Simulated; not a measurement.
Single-point calculation, with input and output: LaNiSi

- system: LaNiSi (24 atoms in the cell)
- method: DFT, PBE, plane waves, PAW, no spin polarisation

The structure derives from a Materials Project entry.

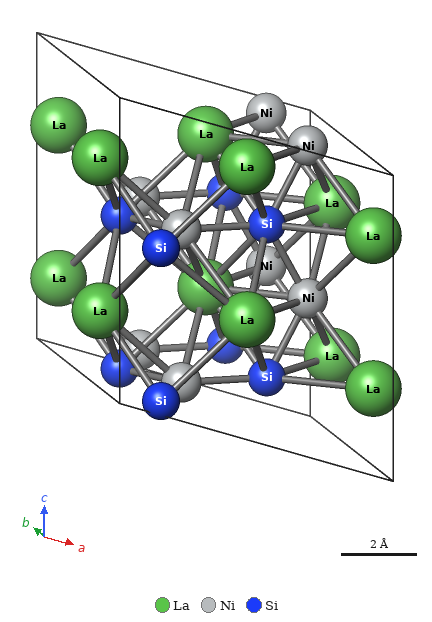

The input geometry (ball-and-stick view of the cell of the calculation, seen slightly off an axis). An atom can appear more than once, as a periodic image. Near neighbours in the periodic cell (some may lie outside the picture): La has 6 Ni at 3.08 to 3.22 Å and 6 Si at 3.17 to 3.18 Å; Ni has 6 La at 3.08 to 3.22 Å and 3 Si at 2.37 to 2.38 Å; Si has 6 La at 3.17 to 3.18 Å and 3 Ni at 2.37 to 2.38 Å.

Key numbers

| quantity | value |
| --- | --- |
| outcome | converged |
| space group (tolerance 0.01 Å) | I4₁md (109) |
| electrons treated | 264 |
| free energy | −101822.4086 eV |
| Fermi energy | 11.815 eV |
| gap on the k-point mesh | none (metallic) |
| pressure | 0.02 GPa |
| largest force (length of the vector) | 0.064 eV/Å |
| hardware | 8 threads of Arm Neoverse V1, 24 GiB of memory available, shared host |
| wall time | 19 s (CPU time 2.4 min) |
| peak memory | 3.2 GiB |

Remarks

Settings chosen away from the usual ones: kpoints.mp_grid.shift set to [0.5, 0.5, 0.5] (from [0.0, 0.0, 0.0]). These settings are looser than, or depart from, a standard set-up, so the numbers are not reference values for this system. The run has no spin polarisation, so a magnetic state may lie lower.

Input file
```yaml
crystal:
  lattice:
    - [2.0952497717, -2.0952497717, 7.0120540411]
    - [0.0, 8.3809990869, 0.0]
    - [-8.3809990869, 0.0, 0.0]
  atoms:
    - { symbol: La, position: [0.0037813205, 0.2509453301, 0.2509453301] }
    - { symbol: La, position: [0.0037813205, 0.2509453301, 0.7509453301] }
    - { symbol: La, position: [0.0037813205, 0.7509453301, 0.2509453301] }
    - { symbol: La, position: [0.0037813205, 0.7509453301, 0.7509453301] }
    - { symbol: La, position: [0.5037813205, 0.1259453301, 0.3759453301] }
    - { symbol: La, position: [0.5037813205, 0.1259453301, 0.8759453301] }
    - { symbol: La, position: [0.5037813205, 0.6259453301, 0.3759453301] }
    - { symbol: La, position: [0.5037813205, 0.6259453301, 0.8759453301] }
    - { symbol: Ni, position: [0.3253820588, 0.3313455147, 0.5813455147] }
    - { symbol: Ni, position: [0.3253820588, 0.3313455147, 0.0813455147] }
    - { symbol: Ni, position: [0.3253820588, 0.8313455147, 0.5813455147] }
    - { symbol: Ni, position: [0.3253820588, 0.8313455147, 0.0813455147] }
    - { symbol: Ni, position: [0.8253820588, 0.4563455147, 0.4563455147] }
    - { symbol: Ni, position: [0.8253820588, 0.4563455147, 0.9563455147] }
    - { symbol: Ni, position: [0.8253820588, 0.9563455147, 0.4563455147] }
    - { symbol: Ni, position: [0.8253820588, 0.9563455147, 0.9563455147] }
    - { symbol: Si, position: [0.1633890007, 0.0408472502, 0.0408472502] }
    - { symbol: Si, position: [0.1633890007, 0.0408472502, 0.5408472502] }
    - { symbol: Si, position: [0.1633890007, 0.5408472502, 0.0408472502] }
    - { symbol: Si, position: [0.1633890007, 0.5408472502, 0.5408472502] }
    - { symbol: Si, position: [0.6633890007, 0.4158472502, 0.6658472502] }
    - { symbol: Si, position: [0.6633890007, 0.4158472502, 0.1658472502] }
    - { symbol: Si, position: [0.6633890007, 0.9158472502, 0.6658472502] }
    - { symbol: Si, position: [0.6633890007, 0.9158472502, 0.1658472502] }
basis:
  ecutwfc: 420
  xc_grid: 2
kpoints:
  mp_grid: { grid: [3, 3, 3], shift: [0.5, 0.5, 0.5] }
hamiltonian:
  xc: pbe
scf:
  occupations: { method: gaussian, width: 0.05 }
output:
  forces: true
  eigenvalues: true
  stress: true
```

Launched with:
```bash
dft run input.yaml --threads 8 --pin off --max-ram 14336MiB --backend cpu --events-out ev --progress --plain --runs-dir out
```

Log
```
Engine: dft, aarch64-unknown-linux-gnu
Pseudopotentials: kind: paw
Pseudopotential: La, paw, valence charge 11, recommended cutoff 420 eV (normal), La.paw
Pseudopotential: Ni, paw, valence charge 18, recommended cutoff 420 eV (normal), Ni.paw
Pseudopotential: Si, paw, valence charge 4, recommended cutoff 420 eV (normal), Si.paw
Functional definition: PBE
  parameter kappa = 0.804
  parameter beta = 0.06672455060314922
  exchange = pbe_x(kappa = kappa, mu = beta*pi^2/3)
  correlation = pbe_c(beta = beta)
Crystal: 24 atoms, lattice volume = 492.535 Å³
Basis set: ecut = 420 eV, 9625 PW (Γ), exchange–correlation on 108×120×120 points (8 copies of the dense FFT grid, shifted against one another)
Bands: 159, of which v1, the nominal top of the filled ones, is band 132 counted from 1 (131 counted from 0)
Symmetry: 8 space group operations
Space group: I41md (ITA 109), of the structure as read, at distance tolerance 7.9e-5 Å
k-points: 10 of 27 (time reversal used)
Non-local potential: La, projectors of the file, l = 0: 3, l = 1: 2, l = 2: 2, l = 3: 3
Non-local potential: Ni, projectors of the file, l = 0: 3, l = 1: 2, l = 2: 3, l = 3: 1
Non-local potential: Si, projectors of the file, l = 0: 2, l = 1: 2, l = 2: 2
PAW form: soft (Blöchl's): semilocal exchange-correlation on the pseudo side does not see the compensation charge
PAW one-centre angular grid: La, 590 points (default); XC on 64 Gauss nodes
PAW one-centre angular grid: Ni, 590 points (default); XC on 64 Gauss nodes
PAW one-centre angular grid: Si, 110 points (default); XC on 64 Gauss nodes
Initial density: superposition of atomic densities (neutral atoms: chi_scale 0, normalization atom), corrected by the library's trained network
Initial wavefunctions: pseudopotential atomic-orbital guess
Functional: x = pbe(κ = 0.804, μ = 0.2195149727645171), c = pbe(β = 0.06672455060314922)
SCF iter   1: F=—  HF=-101822.414340 eV  |F-HF|=—  |Δ(HF+E_count)|=         —  Δρ=4.77e-3  dr2=7.60e-2  ethr=1.77e-3  ⟨swp⟩=6.8  Hψ=7063  notcnv=0  defer=33
preconditioner: auto → Kerker (q_TF=auto, 2.459 Å⁻¹)  [metal: Δε(μ)=0.021 eV  Ē_g=7.541 eV  σ=0.050 eV  W_gap=0.23  n_scr=122 (ndim 8)  ℏωp=22.7 eV  f_vac=0.000  D(μ)=23.78/eV (n_scr^D=208)]
SCF iter   2: F=—  HF=-101822.409568 eV  |F-HF|=—  |Δ(HF+E_count)|=   4.77e-3  Δρ=1.56e-3  dr2=9.67e-3  ethr=2.88e-5  ⟨swp⟩=2.2  Hψ=3228  notcnv=0  defer=95
SCF iter   3: F=—  HF=-101822.408573 eV  |F-HF|=—  |Δ(HF+E_count)|=   9.94e-4  Δρ=6.83e-4  dr2=3.07e-3  ethr=3.66e-6  ⟨swp⟩=2.1  Hψ=2251  notcnv=0  defer=95
SCF iter   4: F=—  HF=-101822.408302 eV  |F-HF|=—  |Δ(HF+E_count)|=   2.71e-4  Δρ=2.22e-4  dr2=3.38e-4  ethr=1.16e-6  ⟨swp⟩=2.0  Hψ=2527  notcnv=0  defer=95
SCF iter   5: F=—  HF=-101822.408267 eV  |F-HF|=—  |Δ(HF+E_count)|=   3.52e-5  Δρ=7.03e-5  dr2=2.76e-5  ethr=1.28e-7  ⟨swp⟩=2.1  Hψ=2475  notcnv=0  defer=95
SCF iter   6: F=—  HF=-101822.408594 eV  |F-HF|=—  |Δ(HF+E_count)|=   3.27e-4  Δρ=2.61e-5  dr2=2.93e-6  ethr=1.05e-8  ⟨swp⟩=2.0  Hψ=2148  notcnv=0  defer=95
SCF iter   7: F=—  HF=-101822.408593 eV  |F-HF|=—  |Δ(HF+E_count)|=   1.03e-7  Δρ=7.24e-6  dr2=1.83e-7  ethr=1.11e-9  ⟨swp⟩=2.1  Hψ=2513  notcnv=0  defer=95
SCF iter   8: F=-101822.408593 eV  HF=-101822.408593 eV  |F-HF|=1.03e-9  |Δ(HF+E_count)|=   2.63e-8  Δρ=1.20e-6  dr2=6.93e-9  ethr=3.79e-11  ⟨swp⟩=16.0  Hψ=8023  notcnv=0
SCF 1 converged in 8 iterations: F = -101822.408593 eV  dr2 = 6.93e-9
  greatest PAW one-centre occupation: 1.001 electrons in one spin orbital (limit 2), on the Ni atom at site 15 (counted from 0), in its partial waves of l = 1
```

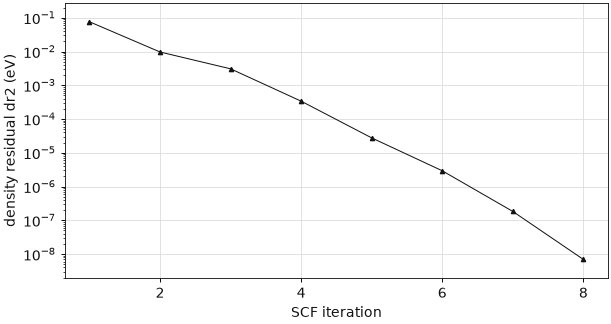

Convergence of the self-consistent field: density residual dr2 against the SCF iteration. The residual falls at every step.

```
SCF converged after 8 iterations
Free energy (F): -101822.408593 eV
Harris-Foulkes:  -101822.408593 eV  (|F-HF|=1.03e-9)
Internal energy: -101822.377755 eV  (E = F + TS)
E sigma→0 (E₀):  -101822.393174 eV
Entropy (-TS):   -0.030839 eV (-1.285 meV/atom)
Fermi energy:    11.814950 eV
--- Per-component energies (eV) ---
  E_band       = -3188.375256
  E_kinetic    = 4137.089403
  E_local      = -42540.462275  (includes V_loc(G=0)·N_el)
  E_nonlocal   = 6062.951333
  E_hartree    = 18174.678659
  E_xc         = -2239.776977
  E_vxc        = -2435.723780  (∫ρ·V_xc dr)
  E_paw        = -60486.830990  (= ΣΔE_a)
  E_vpaw       = -4761.600862  (= ΣTr[D̂ρ^β])
  E_aug_tail   = 0.003868  (compensation charges beyond the density's cutoff)
  E_ewald      = -24930.030777
  E_smearing   = -0.030839  (= −TS)
  E_closure    = -0.000000  (closes the sum)
  Σ components = -101822.408593   (vs F -101822.408593, Δ=0.00e0)
--- Forces (eV/Å), atoms counted from 1 ---
  atom   1  La     0.00951810    -0.00693875    -0.06288321
  atom   2  La     0.00951810    -0.00693875    -0.06288321
  atom   3  La     0.00951810    -0.00693875    -0.06288321
  atom   4  La     0.00951810    -0.00693875    -0.06288321
  atom   5  La     0.00693875    -0.00951810    -0.06288321
  atom   6  La     0.00693875    -0.00951810    -0.06288321
  atom   7  La     0.00693875    -0.00951810    -0.06288321
  atom   8  La     0.00693875    -0.00951810    -0.06288321
  atom   9  Ni    -0.01256103     0.00934428     0.01238288
  atom  10  Ni    -0.01256103     0.00934428     0.01238288
  atom  11  Ni    -0.01256103     0.00934428     0.01238288
  atom  12  Ni    -0.01256103     0.00934428     0.01238288
  atom  13  Ni    -0.00934428     0.01256103     0.01238288
  atom  14  Ni    -0.00934428     0.01256103     0.01238288
  atom  15  Ni    -0.00934428     0.01256103     0.01238288
  atom  16  Ni    -0.00934428     0.01256103     0.01238288
  atom  17  Si    -0.00147184    -0.00692006     0.05050046
  atom  18  Si    -0.00147184    -0.00692006     0.05050046
  atom  19  Si    -0.00147184    -0.00692006     0.05050046
  atom  20  Si    -0.00147184    -0.00692006     0.05050046
  atom  21  Si     0.00692006     0.00147184     0.05050046
  atom  22  Si     0.00692006     0.00147184     0.05050046
  atom  23  Si     0.00692006     0.00147184     0.05050046
  atom  24  Si     0.00692006     0.00147184     0.05050046
  max |Σ_I F_I| component: 1.03e-6 eV/Å
--- Stress (GPa, compression-positive) ---
        0.053062       0.004203      -0.017430
        0.004203       0.053062       0.017430
       -0.017430       0.017430      -0.053933
  P = ⅓ Tr σ = 0.0174 GPa (0.174 kbar)
--- Band table (eV; the first three rows and the last of 10) ---
  k-point 0: bands = ["-91.1350", "-91.1350", "-91.1350", "-91.1350", "-91.1350", "-91.1350", "-91.1350", "-91.1350", "-51.6030", "-51.6030", "-51.6030", "-51.6029", "-51.6028", "-51.6028", "-51.6028", "-51.6028", "-51.5577", "-51.5577", "-51.5577", "-51.5577", "-51.5576", "-51.5576", "-51.5576", "-51.5576", "-51.4483", "-51.4483", "-51.4483", "-51.4483", "-51.4482", "-51.4482", "-51.4482", "-51.4482", "-20.2954", "-20.2753", "-20.2753", "-20.2589", "-20.2478", "-20.2440", "-20.2440", "-20.2385", "-4.4256", "-4.4256", "-4.3909", "-4.3160", "-4.2999", "-4.2993", "-4.2993", "-4.2394", "-4.2233", "-4.2233", "-4.2168", "-4.0392", "-4.0268", "-4.0075", "-3.9658", "-3.9658", "-3.9524", "-3.9331", "-3.9094", "-3.9093", "-3.8956", "-3.8956", "-3.8828", "-3.8828", "3.4745", "4.4336", "4.4336", "4.4749", "4.5802", "4.5813", "4.8581", "4.8581", "7.7300", "7.7300", "7.9031", "7.9641", "8.5812", "8.7183", "8.7183", "8.7193", "8.9232", "8.9232", "9.0727", "9.1869", "9.1869", "9.1909", "9.2172", "9.4704", "9.5377", "9.5377", "9.5894", "9.5894", "9.6184", "9.7073", "9.7423", "9.8043", "9.8043", "9.8599", "9.9355", "9.9798", "9.9798", "10.0342", "10.0724", "10.0778", "10.0778", "10.1428", "10.1662", "10.1746", "10.2153", "10.2185", "10.2632", "10.2632", "10.3307", "10.3567", "10.3567", "10.3687", "10.4247", "10.4383", "10.4383", "10.7753", "10.9684", "10.9684", "11.0992", "11.0992", "11.1033", "11.1192", "11.1859", "11.4046", "11.4615", "11.7468", "11.8672", "11.9102", "11.9102", "11.9961", "12.1789", "12.1789", "12.1937", "12.4248", "12.5749", "12.5837", "12.5837", "12.6054", "13.4021", "13.4021", "13.4721", "13.4721", "13.9283", "13.9318", "13.9318", "13.9395", "14.0226", "14.1046", "14.1046", "14.1279", "14.1564", "14.1603", "14.1999", "14.1999", "14.2209"]
  k-point 1: bands = ["-91.1350", "-91.1350", "-91.1350", "-91.1350", "-91.1350", "-91.1350", "-91.1350", "-91.1350", "-51.6030", "-51.6029", "-51.6029", "-51.6029", "-51.6028", "-51.6028", "-51.6028", "-51.6028", "-51.5577", "-51.5577", "-51.5576", "-51.5576", "-51.5576", "-51.5576", "-51.5576", "-51.5576", "-51.4483", "-51.4483", "-51.4483", "-51.4483", "-51.4483", "-51.4483", "-51.4482", "-51.4482", "-20.2897", "-20.2798", "-20.2634", "-20.2624", "-20.2571", "-20.2471", "-20.2404", "-20.2394", "-4.4035", "-4.3617", "-4.3509", "-4.3222", "-4.3110", "-4.2885", "-4.2267", "-4.1841", "-4.1802", "-4.1622", "-4.1260", "-4.1194", "-4.1155", "-4.0615", "-4.0312", "-4.0238", "-4.0066", "-3.9754", "-3.9503", "-3.9159", "-3.9066", "-3.8955", "-3.8887", "-3.8562", "3.8057", "4.0306", "4.4520", "4.4624", "4.5920", "4.7497", "4.7637", "4.8834", "7.7263", "7.7418", "7.9346", "8.0417", "8.6653", "8.7206", "8.7775", "8.8101", "8.9831", "9.0061", "9.0139", "9.0927", "9.1739", "9.2267", "9.3387", "9.3549", "9.5214", "9.5272", "9.5663", "9.5825", "9.6554", "9.7286", "9.7321", "9.7702", "9.8598", "9.8599", "9.9693", "9.9699", "10.0166", "10.0184", "10.0398", "10.0661", "10.0822", "10.1172", "10.1208", "10.1266", "10.2124", "10.2270", "10.2541", "10.2737", "10.3086", "10.3560", "10.3948", "10.3959", "10.4825", "10.4861", "10.5232", "10.5508", "10.8854", "10.8974", "10.9576", "11.0335", "11.0824", "11.1254", "11.3799", "11.3978", "11.5012", "11.5367", "11.7103", "11.7108", "11.8192", "11.9655", "12.1029", "12.3899", "12.4031", "12.4637", "12.4691", "12.6817", "12.7278", "12.8627", "13.1377", "13.1570", "13.5955", "13.6591", "13.8415", "13.8499", "13.8536", "13.8661", "13.9020", "14.0181", "14.0455", "14.0535", "14.1169", "14.1909", "14.1995", "14.2111", "14.2770"]
  k-point 2: bands = ["-91.1350", "-91.1350", "-91.1350", "-91.1350", "-91.1350", "-91.1350", "-91.1350", "-91.1350", "-51.6030", "-51.6030", "-51.6029", "-51.6029", "-51.6028", "-51.6028", "-51.6028", "-51.6028", "-51.5577", "-51.5577", "-51.5577", "-51.5577", "-51.5576", "-51.5576", "-51.5576", "-51.5576", "-51.4483", "-51.4483", "-51.4483", "-51.4483", "-51.4482", "-51.4482", "-51.4482", "-51.4482", "-20.2995", "-20.2749", "-20.2690", "-20.2548", "-20.2503", "-20.2489", "-20.2444", "-20.2375", "-4.4348", "-4.4311", "-4.4200", "-4.3182", "-4.3090", "-4.3071", "-4.3055", "-4.2314", "-4.2279", "-4.2048", "-4.1443", "-4.0381", "-4.0169", "-3.9969", "-3.9946", "-3.9679", "-3.9411", "-3.9402", "-3.9325", "-3.9209", "-3.8978", "-3.8839", "-3.8806", "-3.8760", "3.3658", "4.4372", "4.4656", "4.4943", "4.5919", "4.7397", "4.7960", "4.8543", "7.6805", "7.7338", "7.8138", "7.8732", "8.6555", "8.6845", "8.6880", "8.7949", "8.9449", "8.9789", "9.0583", "9.1874", "9.2149", "9.2335", "9.2402", "9.4502", "9.4850", "9.5229", "9.5772", "9.5960", "9.6460", "9.6717", "9.7453", "9.8107", "9.8460", "9.9009", "9.9132", "9.9908", "10.0040", "10.0466", "10.0471", "10.0765", "10.0848", "10.1480", "10.1648", "10.1802", "10.1954", "10.2118", "10.2154", "10.2524", "10.2938", "10.3525", "10.3649", "10.3821", "10.4425", "10.4444", "10.5173", "10.7357", "10.9465", "11.0071", "11.0953", "11.1103", "11.1400", "11.1575", "11.1671", "11.3851", "11.4592", "11.6253", "11.7931", "11.8396", "11.8828", "12.1720", "12.2046", "12.2151", "12.2444", "12.5119", "12.5316", "12.6200", "12.6260", "12.6308", "12.9487", "13.2455", "13.5373", "13.7625", "13.8677", "13.8894", "13.9671", "14.0148", "14.0633", "14.1036", "14.1137", "14.1139", "14.1493", "14.1617", "14.1788", "14.1979", "14.2026"]
  k-point 9: bands = ["-91.1350", "-91.1350", "-91.1350", "-91.1350", "-91.1350", "-91.1350", "-91.1350", "-91.1350", "-51.6029", "-51.6029", "-51.6029", "-51.6029", "-51.6029", "-51.6029", "-51.6028", "-51.6028", "-51.5576", "-51.5576", "-51.5576", "-51.5576", "-51.5576", "-51.5576", "-51.5576", "-51.5576", "-51.4483", "-51.4483", "-51.4483", "-51.4483", "-51.4483", "-51.4483", "-51.4483", "-51.4483", "-20.2730", "-20.2730", "-20.2600", "-20.2600", "-20.2600", "-20.2600", "-20.2469", "-20.2469", "-4.3141", "-4.3141", "-4.2613", "-4.2613", "-4.2613", "-4.2613", "-4.2194", "-4.2194", "-4.1380", "-4.1380", "-4.0917", "-4.0917", "-4.0917", "-4.0917", "-4.0779", "-4.0779", "-4.0179", "-4.0179", "-3.9865", "-3.9865", "-3.9865", "-3.9865", "-3.9087", "-3.9087", "4.1988", "4.1988", "4.4529", "4.4529", "4.4529", "4.4529", "4.7404", "4.7404", "8.0100", "8.0100", "8.2803", "8.2803", "8.2803", "8.2803", "8.6494", "8.6494", "9.1728", "9.1728", "9.3071", "9.3071", "9.3071", "9.3071", "9.3511", "9.3511", "9.4149", "9.4149", "9.5474", "9.5474", "9.5474", "9.5474", "9.5626", "9.5626", "9.9712", "9.9712", "10.0018", "10.0018", "10.0335", "10.0335", "10.0335", "10.0335", "10.1373", "10.1373", "10.1757", "10.1757", "10.1757", "10.1757", "10.2234", "10.2234", "10.3827", "10.3827", "10.3971", "10.3971", "10.3971", "10.3971", "10.5231", "10.5231", "10.7326", "10.7326", "11.0750", "11.0750", "11.0750", "11.0750", "11.2932", "11.2932", "11.7227", "11.7227", "11.7227", "11.7227", "11.7679", "11.7679", "11.8016", "11.8016", "12.4906", "12.4906", "12.4906", "12.4906", "12.7375", "12.7375", "12.7606", "12.7606", "13.9049", "13.9049", "13.9426", "13.9426", "14.0641", "14.0641", "14.0641", "14.0641", "14.0693", "14.0693", "14.2462", "14.2462", "14.2637", "14.2637", "14.2637"]
```
